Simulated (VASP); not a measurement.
# Neighbours in B₂O, shell by shell

B₂O in the trigonal space group P3̄m1; a = 2.536 Å and c = 8.751 Å. This is the relaxed structure, by PBEsol in VASP.

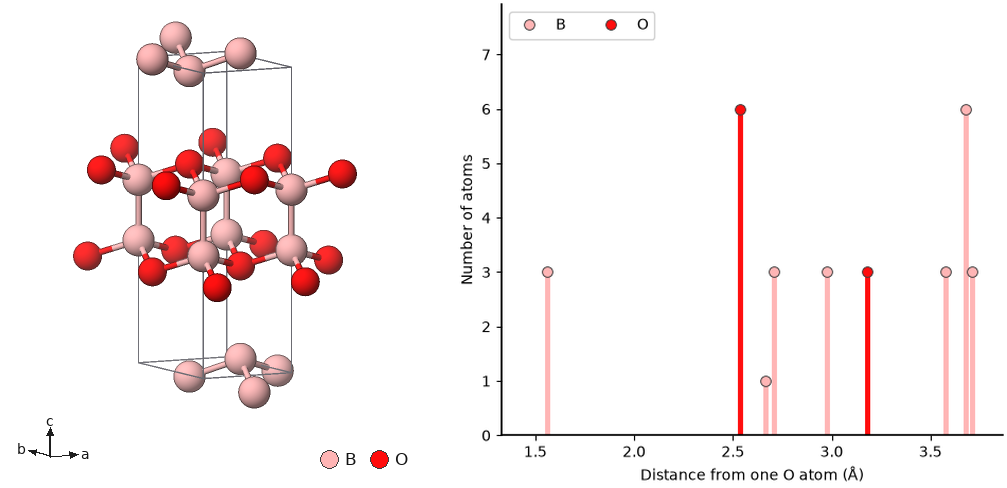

Counting outward from one O, the atoms come in shells: 3 B at 1.56 Å, 6 O at 2.54 Å, 1 B at 2.66 Å and 3 B at 2.71 Å. These are the distances at which a pair distribution function of the crystal peaks. The nearest other O atoms lie 2.54 Å away, 1.62 times as far as the first shell.

| distance (Å) | element | atoms |
| --- | --- | --- |
| 1.562 | B | 3 |
| 2.536 | O | 6 |
| 2.663 | B | 1 |
| 2.710 | B | 3 |
| 2.978 | B | 3 |
| 3.182 | O | 3 |
| 3.576 | B | 3 |
| 3.677 | B | 6 |
| 3.711 | B | 3 |

Run time: 9.2 min on 8 MPI ranks of AMD EPYC 7R43 (Zen 3), shared host (VASP, cell relaxation, PBEsol, B2O, 6 atoms, k-mesh 16×16×6, cutoff 520 eV).
